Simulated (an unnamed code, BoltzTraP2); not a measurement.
# NaI: band edges, effective masses and transport, part 2 of 4

Wanted: the gap, valleys, effective masses and constant-relaxation-time transport of NaI.

unnamed code; DFT LDA, scalar-relativistic, plane waves, PAW.

So far, gap on the ground-state mesh (eV): step 2 (a first look on a coarse mesh) 2.80; step 3 (relaxing cell and atoms, k-mesh 8×8×8, smearing width 0.02 eV) 2.49; step 4 (relaxing cell and atoms, k-mesh 10×10×10, smearing width 0.02 eV) 2.50. The relaxed cell has a = 4.301, c = 14.455 Å (conventional setting).

## (5) Tight relaxation

The runs that follow take small differences, which need a base closer to rest than an ordinary relaxation gives.

The input, input.yaml:

```yaml
crystal:
  lattice:
    - [-2.1506117062, 2.1506117062, 7.2274055274]
    - [2.1506117062, -2.1506117062, 7.2274055274]
    - [2.1506117062, 2.1506117062, -7.2274055274]
  atoms:
    - { symbol: Na, position: [0.25, 0.75, 0.5] }
    - { symbol: Na, position: [0.5, 0.5, 0.0] }
    - { symbol: I, position: [0.75, 0.25, 0.5] }
    - { symbol: I, position: [0.0, 0.0, 0.0] }
kpoints:
  mp_grid: { grid: [10, 10, 10] }
hamiltonian:
  xc: lda
scf:
  occupations: { method: fixed }
output:
  forces: true
  stress: true
  eigenvalues: true
relax:
  adjacent_minimum: "off"
  f_tol: 0.001
  max_steps: 60
  cell: { stress_tol: 0.01 }
```

Launch:

```
$ dft run input.yaml --threads 2 --pin off --max-ram 5120MiB --backend cpu --events-out ev --progress --plain --runs-dir out
```

Numbers of over 12 decimals in the logs are rounded to 6 here.

The log of the run:

```text
[...]
Crystal: 4 atoms, lattice volume = 133.711 Å³
Basis set: ecut = 420 eV, 2585 PW (Γ), FFT grids on a1+a3, a2+a3, a3
Bands: 32, of which v1, the nominal top of the filled ones, is band 26 counted from 1 (25 counted from 0)
Symmetry: 16 space group operations
[...]
k-points: 102 of 1000
[...]
cell:  # Å, volume = 133.7108 Å³
    - [-2.1506117062, 2.1506117062, 7.2274055274]
    - [2.1506117062, -2.1506117062, 7.2274055274]
    - [2.1506117062, 2.1506117062, -7.2274055274]
  atoms:
    - { symbol: Na, position: [0.250000, 0.750000, 0.500000] }
    - { symbol: Na, position: [0.500000, 0.500000, 0.0] }
    - { symbol: I, position: [0.750000, 0.250000, 0.500000] }
    - { symbol: I, position: [0.0, 0.0, 0.0] }
[key lines of the parts left out:]
SCF converged after 6 iterations
Free energy (F): -17649.441546 eV
Fermi energy:    3.558100 eV
P = ⅓ Tr σ = 0.0047 GPa (0.047 kbar)
```

Elapsed: 11 s, on 2 threads of Intel Xeon 6975P-C (Granite Rapids), shared host; peak memory 0.65 GiB; 22 s of CPU time.

Little changed from the start: no atom moved by 0.005 Å and no cell edge by 0.1 %.

Numbers from this step:

```yaml
pressure: 0.004686 GPa
```

## (6) Band mesh and path

A mesh of 16×16×16 points at fixed density shows where the extrema lie and feeds the interpolation.

input.yaml, the sections that differ from step 5:

```yaml
kpoints:
  mp_grid: { grid: [10, 10, 10] }
  band_path:
    path:
      - [[0.0, 0.0, 0.0], [0.0, 0.0, 0.5], [0.25, 0.25, 0.25], [0.0, 0.5, 0.0], [0.0, 0.0, 0.0], [0.5, 0.5, -0.5], [0.272136, 0.727864, -0.272136]]
      - [[-0.272136, 0.272136, 0.272136], [0.0, 0.0, 0.0]]
      - [[0.0, 0.0, 0.5], [-0.044272, 0.044272, 0.5]]
      - [[0.5, 0.5, -0.044272], [0.5, 0.5, -0.5]]
    npoints: 8
scf:
  occupations: { method: gaussian, width: 0.01 }
  n_extra_bands: 10
output:
  eigenvalues: true
  boltztrap: { nscf_kmesh: [16, 16, 16] }
checkpoint:
  read: start.run
  write: ck
  compress: false
  write_wavefunctions: false
  write_every: 100000
# crystal, hamiltonian: as in step 5
# relax: removed
```

The log of the run:

```text
[...]
Crystal: 4 atoms, lattice volume = 133.711 Å³
Basis set: ecut = 420 eV, 2585 PW (Γ), FFT grids on a1+a3, a2+a3, a3
Bands: 36, of which v1, the nominal top of the filled ones, is band 26 counted from 1 (25 counted from 0)
Symmetry: 16 space group operations
[...]
k-points: 102 of 1000
[...]
Stability of the state it starts from, as read at its close in the unpolarized treatment: not read negative (Ritz values of 1 − χ₀K, real part plus size of imaginary part, from 0.98 to 1.4, by its mixing steps under the symmetry group of the SCF that read it)
[...]
SCF iter   3: F=-17649.441546 eV  HF=-17649.441546 eV  |F-HF|=1.40e-9  |Δ(HF+E_count)|=   1.36e-9  Δρ=8.93e-7  dr2=1.67e-9  ethr=8.91e-12  ⟨swp⟩=1.1  Hψ=7767  notcnv=0
SCF 1 converged in 3 iterations: F = -17649.441546 eV  dr2 = 1.67e-9
[...]
NSCF: frozen V_eff on 76 k-points
[...]
SCF converged after 3 iterations
Free energy (F): -17649.441546 eV
[...]
Internal energy: -17649.441546 eV  (E = F + TS)
E sigma→0 (E₀):  -17649.441546 eV
Fermi energy:    4.807202 eV
[...]
--- Band table (eV; the first three rows and the last of 102) ---
  k-point 0: bands = [... 22 lower, 2.6774, 2.7449, 2.7449, 3.5320, 6.0563, 7.9661, 8.7301, 9.2430, ... 6 higher]
  k-point 1: bands = [... 22 lower, 2.4418, 2.4561, 2.5638, 3.5581, 6.6156, 8.4572, 8.9535, 9.6356, ... 6 higher]
  k-point 2: bands = [... 22 lower, 1.9875, 2.0019, 2.1946, 3.5422, 7.7287, 9.0085, 9.2028, 10.3298, ... 6 higher]
  k-point 101: bands = [... 22 lower, 2.4607, 2.4607, 2.9978, 2.9978, 7.2581, 7.2581, 9.2562, 9.2562, ... 6 higher]
```

Wall time 19 s (2 threads); peak memory 0.95 GiB; 38 s of CPU time.

The electronic bands at the labelled points (eV, zero at the Fermi level of the run; v1 is the highest filled band, c1 the lowest empty one):

| point | v4 | v3 | v2 | v1 | c1 | c2 | c3 | c4 |
| --- | --- | --- | --- | --- | --- | --- | --- | --- |
| Γ | -2.13 | -2.06 | -2.06 | -1.27 | 1.25 | 3.16 | 3.92 | 4.44 |
| X | -3.51 | -3.51 | -1.97 | -1.97 | 2.28 | 2.28 | 4.51 | 4.51 |
| P | -3.50 | -3.50 | -1.97 | -1.97 | 2.33 | 2.33 | 4.14 | 4.14 |
| N | -2.80 | -2.07 | -1.81 | -1.80 | 2.91 | 3.57 | 4.18 | 5.56 |
| Γ | -2.13 | -2.06 | -2.06 | -1.27 | 1.25 | 3.16 | 3.92 | 4.44 |
| M | -2.35 | -2.35 | -1.81 | -1.81 | 2.45 | 2.45 | 4.45 | 4.45 |
| S | -2.80 | -2.09 | -1.85 | -1.78 | 2.62 | 3.91 | 4.30 | 5.11 |
| jump to S0 | -2.80 | -2.09 | -1.85 | -1.78 | 2.62 | 3.91 | 4.30 | 5.11 |
| Γ | -2.13 | -2.06 | -2.06 | -1.27 | 1.25 | 3.16 | 3.92 | 4.44 |
| jump to X | -3.51 | -3.51 | -1.97 | -1.97 | 2.28 | 2.28 | 4.51 | 4.51 |
| R | -3.47 | -3.47 | -1.98 | -1.98 | 2.34 | 2.34 | 4.42 | 4.42 |
| jump to G | -3.47 | -3.47 | -1.98 | -1.98 | 2.34 | 2.34 | 4.42 | 4.42 |
| M | -2.35 | -2.35 | -1.81 | -1.81 | 2.45 | 2.45 | 4.45 | 4.45 |

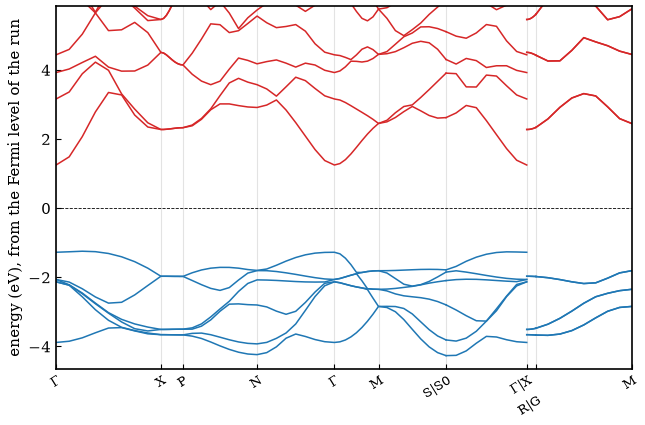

Electronic bands along the path; lines of filled and empty bands in two colours.

On this path the gap is indirect, 2.49 eV, with the valence top between Γ and X and the conduction bottom at Γ. The least direct gap is 2.52 eV.

## (7) Search between mesh points

An extremum need not lie on a mesh point. Small steps around each candidate give slope and curvature, and a Newton step moves towards the true extremum.

input.yaml, the sections that differ from step 6:

```yaml
kpoints:
  mp_grid: { grid: [10, 10, 10] }
output:
  eigenvalues: true
  eigenstates:
    kpoints:
      - [0.0, 0.0, 0.125]
      - [-0.01630208, 0.01630208, 0.14130208]
      - [0.01630208, -0.01630208, 0.14130208]
      - [0.054785224, 0.054785224, 0.070214776]
      - [0.0, 0.0, 0.148054623]
      - [-0.023054623, 0.023054623, 0.125]
      - [0.027211692, 0.050266315, 0.097788308]
      - [-0.050266315, -0.027211692, 0.175266315]
      - [0.050266315, 0.027211692, 0.097788308]
      - [-0.027211692, -0.050266315, 0.175266315]
      - [0.01630208, -0.01630208, 0.10869792]
      - [-0.01630208, 0.01630208, 0.10869792]
      - [-0.054785224, -0.054785224, 0.179785224]
      - [0.0, 0.0, 0.101945377]
      - [0.023054623, -0.023054623, 0.125]
      - [-0.027211692, -0.050266315, 0.152211692]
      - [0.050266315, 0.027211692, 0.074733685]
      - [-0.050266315, -0.027211692, 0.152211692]
      - [0.027211692, 0.050266315, 0.074733685]
# crystal, hamiltonian, scf, checkpoint: as in step 6
```

The log of the run:

```text
[...]
Crystal: 4 atoms, lattice volume = 133.711 Å³
Basis set: ecut = 420 eV, 2585 PW (Γ), FFT grids on a1+a3, a2+a3, a3
Bands: 36, of which v1, the nominal top of the filled ones, is band 26 counted from 1 (25 counted from 0)
Symmetry: 16 space group operations
[...]
k-points: 102 of 1000
[...]
SCF iter   3: F=-17649.441546 eV  HF=-17649.441546 eV  |F-HF|=1.40e-9  |Δ(HF+E_count)|=   1.36e-9  Δρ=8.93e-7  dr2=1.67e-9  ethr=8.91e-12  ⟨swp⟩=1.1  Hψ=7767  notcnv=0
SCF 1 converged in 3 iterations: F = -17649.441546 eV  dr2 = 1.67e-9
[...]
SCF converged after 3 iterations
Free energy (F): -17649.441546 eV
[...]
Internal energy: -17649.441546 eV  (E = F + TS)
E sigma→0 (E₀):  -17649.441546 eV
Fermi energy:    4.807202 eV
[...]
--- Band table (eV; the first three rows and the last of 102) ---
  k-point 0: bands = [... 22 lower, 2.6774, 2.7449, 2.7449, 3.5320, 6.0563, 7.9661, 8.7301, 9.2430, ... 6 higher]
  k-point 1: bands = [... 22 lower, 2.4418, 2.4561, 2.5638, 3.5581, 6.6156, 8.4572, 8.9535, 9.6356, ... 6 higher]
  k-point 2: bands = [... 22 lower, 1.9875, 2.0019, 2.1946, 3.5422, 7.7287, 9.0085, 9.2028, 10.3298, ... 6 higher]
  k-point 101: bands = [... 22 lower, 2.4607, 2.4607, 2.9978, 2.9978, 7.2581, 7.2581, 9.2562, 9.2562, ... 6 higher]
```

The job ended after 6.1 s (2 threads; peak memory 0.64 GiB; 12 s of CPU time).

## (8) Search between mesh points

input.yaml, the sections that differ from step 7:

```yaml
output:
  eigenvalues: true
  eigenstates:
    kpoints:
      - [0.0, 0.0, 0.135078241]
      - [-0.005434027, 0.005434027, 0.140512268]
      - [0.005434027, -0.005434027, 0.140512268]
      - [0.018261741, 0.018261741, 0.1168165]
      - [0.0, 0.0, 0.142763115]
      - [-0.007684874, 0.007684874, 0.135078241]
      - [0.009070564, 0.016755438, 0.126007677]
      - [-0.016755438, -0.009070564, 0.151833679]
      - [0.016755438, 0.009070564, 0.126007677]
      - [-0.009070564, -0.016755438, 0.151833679]
      - [0.005434027, -0.005434027, 0.129644214]
      - [-0.005434027, 0.005434027, 0.129644214]
      - [-0.018261741, -0.018261741, 0.153339982]
      - [0.0, 0.0, 0.127393367]
      - [0.007684874, -0.007684874, 0.135078241]
      - [-0.009070564, -0.016755438, 0.144148805]
      - [0.016755438, 0.009070564, 0.118322803]
      - [-0.016755438, -0.009070564, 0.144148805]
      - [0.009070564, 0.016755438, 0.118322803]
# crystal, kpoints, hamiltonian, scf, checkpoint: as in step 7
```

The log of the run:

```text
[...]
Crystal: 4 atoms, lattice volume = 133.711 Å³
Basis set: ecut = 420 eV, 2585 PW (Γ), FFT grids on a1+a3, a2+a3, a3
Bands: 36, of which v1, the nominal top of the filled ones, is band 26 counted from 1 (25 counted from 0)
Symmetry: 16 space group operations
[...]
k-points: 102 of 1000
[...]
--- Band table (eV; the first three rows and the last of 102) ---
  k-point 0: bands = [... 22 lower, 2.6774, 2.7449, 2.7449, 3.5320, 6.0563, 7.9661, 8.7301, 9.2430, ... 6 higher]
  k-point 1: bands = [... 22 lower, 2.4418, 2.4561, 2.5638, 3.5581, 6.6156, 8.4572, 8.9535, 9.6356, ... 6 higher]
  k-point 2: bands = [... 22 lower, 1.9875, 2.0019, 2.1946, 3.5422, 7.7287, 9.0085, 9.2028, 10.3298, ... 6 higher]
  k-point 101: bands = [... 22 lower, 2.4607, 2.4607, 2.9978, 2.9978, 7.2581, 7.2581, 9.2562, 9.2562, ... 6 higher]
[key lines of the parts left out:]
SCF converged after 3 iterations
Free energy (F): -17649.441546 eV
Fermi energy:    4.807202 eV
```

Wall time 6 s (2 threads); peak memory 0.64 GiB; 12 s of CPU time.

## (9) Curvature at the band edges

Central differences along 13 directions give the curvature at each extremum. Two step lengths are used, which the caption names.

input.yaml, the sections that differ from step 8:

```yaml
output:
  eigenvalues: true
  eigenstates:
    kpoints:
      - [0.0, 0.0, 0.0]
      - [-0.002738244, 0.002738244, 0.002738244]
      - [0.002738244, -0.002738244, 0.002738244]
      - [0.009202219, 0.009202219, -0.009202219]
      - [0.0, 0.0, 0.003872462]
      - [-0.003872462, 0.003872462, 0.0]
      - [0.00457072, 0.008443182, -0.00457072]
      - [-0.008443182, -0.00457072, 0.008443182]
      [... 98 more points cut here ...]
# crystal, kpoints, hamiltonian, scf, checkpoint: as in step 8
```

The log of the run:

```text
[...]
Crystal: 4 atoms, lattice volume = 133.711 Å³
Basis set: ecut = 420 eV, 2585 PW (Γ), FFT grids on a1+a3, a2+a3, a3
Bands: 36, of which v1, the nominal top of the filled ones, is band 26 counted from 1 (25 counted from 0)
Symmetry: 16 space group operations
[...]
k-points: 102 of 1000
[...]
SCF iter   3: F=-17649.441546 eV  HF=-17649.441546 eV  |F-HF|=1.40e-9  |Δ(HF+E_count)|=   1.36e-9  Δρ=8.93e-7  dr2=1.67e-9  ethr=8.91e-12  ⟨swp⟩=1.1  Hψ=7767  notcnv=0
SCF 1 converged in 3 iterations: F = -17649.441546 eV  dr2 = 1.67e-9
[...]
SCF converged after 3 iterations
Free energy (F): -17649.441546 eV
[...]
Internal energy: -17649.441546 eV  (E = F + TS)
E sigma→0 (E₀):  -17649.441546 eV
Fermi energy:    4.807202 eV
[...]
--- Band table (eV; the first three rows and the last of 102) ---
  k-point 0: bands = [... 22 lower, 2.6774, 2.7449, 2.7449, 3.5320, 6.0563, 7.9661, 8.7301, 9.2430, ... 6 higher]
  k-point 1: bands = [... 22 lower, 2.4418, 2.4561, 2.5638, 3.5581, 6.6156, 8.4572, 8.9535, 9.6356, ... 6 higher]
  k-point 2: bands = [... 22 lower, 1.9875, 2.0019, 2.1946, 3.5422, 7.7287, 9.0085, 9.2028, 10.3298, ... 6 higher]
  k-point 101: bands = [... 22 lower, 2.4607, 2.4607, 2.9978, 2.9978, 7.2581, 7.2581, 9.2562, 9.2562, ... 6 higher]
```

Wall time 9.3 s (2 threads); peak memory 0.64 GiB.

This step gave:

- gap: 2.494 eV
- least direct gap at the extrema: 2.524 eV

Principal masses from central differences at 0.008 and 0.03 1/Å; none where several bands meet, where no mass tensor could be fitted or where the gap at the point is too small for a parabola. Band extrema:

```csv
band,point,k1,k2,k3,valleys in the zone,degeneracy,E - E_VBM (eV),direct gap there (eV),m1 (m_e),m2 (m_e),m3 (m_e),DOS mass of one valley (m_e),conductivity mass (m_e),non-parabolicity (1/eV)
conduction,Γ,0,0,0,1,1,2.494,2.524,0.254,0.254,0.267,0.258,0.258,-
valence,Γ-X 0.27,0,0,0.1343,4,1,0,3.418,0.349,2.76,3.82,1.54,0.861,-
```

Cartesian directions of the cell. Directional masses, by row:

| band | point | branch from the edge | offset from the edge (eV) | m along 100 (m_e) | m along 010 (m_e) | m along 001 (m_e) | m along 110 (m_e) | m along 101 (m_e) | m along 011 (m_e) | m along 111 (m_e) |
| --- | --- | --- | --- | --- | --- | --- | --- | --- | --- | --- |
| conduction | Γ | 1 | 0 | 0.254 | 0.254 | 0.267 | 0.254 | 0.26 | 0.26 | 0.258 |
| valence | Γ-X 0.27 | 1 | 0 | 3.21 | 3.21 | 0.349 | 3.82 | 0.631 | 0.631 | 0.886 |

Band alignment, in eV, zero at the valence-band maximum:

|  | energy (eV) |
| --- | --- |
| conduction Γ | 2.49 |
| valence Γ-X 0.27 | 0.00 |

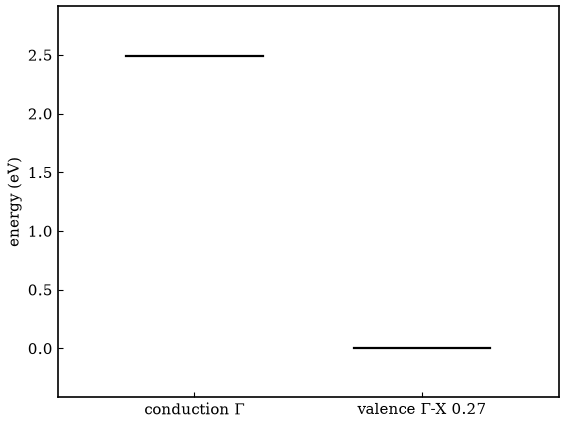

Band alignment.

The refined gap is 2.494 eV, 4 meV under the value on the ground-state mesh, which misses an extremum. Spin–orbit coupling is left out, and with these heavy atoms it can move the edges and change the masses.

[end of part 2 of 4]

[Launcher and loader lines and one remark on files are left out of these logs.]

[Logs are printed without paths, hosts, clocks, repeated set-up lines and the standing remarks that a program may print on its own settings, such as how far it seeks lower states.]

[Hosts, paths, dates, database ids (printed as entryN), source tags and the programs' standing remarks are cut or masked in the printed files.]
